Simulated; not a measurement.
# O on the F site in LiF: how the atoms around it move

O on the F site in LiF, a crystal with space group Fm3̄m: neutral, in a supercell of 54 atoms whose total spin moment was set to 1 μB. The atoms were relaxed with PBEsol.

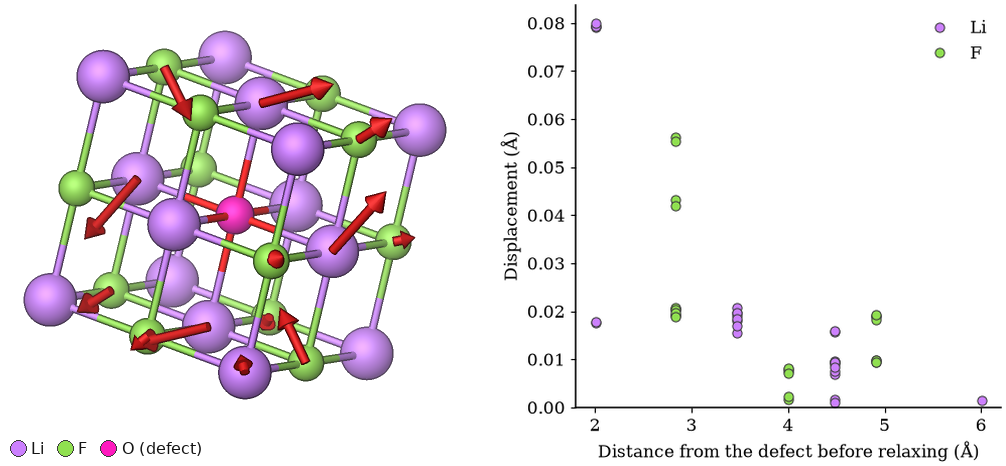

Left: the surroundings of the defect before relaxing, with arrows 19 times as long as the displacements. Right: how far each other atom moves.

The nearest neighbours of the O atom are six Li. Their distance from it grows from 2.00 to 2.02 Å on average. They don't all do so alike: afterwards they lie between 1.99 and 2.05 Å away. Most of their motion is sideways. The largest displacement of another atom is 0.08 Å; beyond 4.2 Å, half the shortest distance between a defect and its periodic image, no atom moves by more than 0.02 Å.

Run time: 58 s on 4 threads of Arm Neoverse V1, shared host (relaxation of atoms, PBEsol, spin-polarised, Li27OF26, 54 atoms, k-mesh 1×1×1, cutoff 420 eV).
